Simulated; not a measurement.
# SrWO₄: crystal structure

Scheelite (SrWO₄), tetragonal, space group I4₁/a (No. 88); a = 5.405 Å and c = 11.836 Å. The picture shows the structure after relaxing cell and atoms with PBEsol.

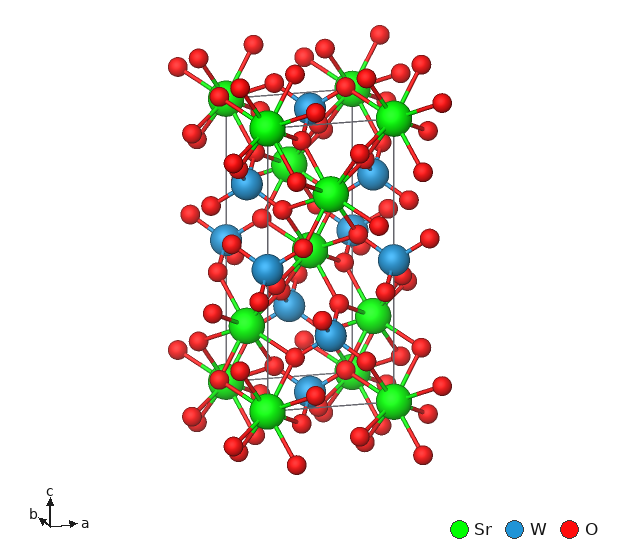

Thin lines mark the conventional cell. Atoms beyond the cell are drawn where they complete the neighbours of those inside.

**How many O atoms surround each Sr, and how far away?** Eight O, 2.55–2.59 Å away.

**By how many O atoms is W surrounded, and in which shape?** Four O, at the corners of a tetrahedron, 1.79 Å away.

**And seen from O: to which atoms is it bound?** To two Sr and one W.

Measured cost: 2.1 min on 4 threads of Intel Xeon at 2.50GHz (Skylake/Cascade Lake), shared host (cell relaxation, PBEsol, SrWO4, 12 atoms, k-mesh 6×6×6, cutoff 420 eV).
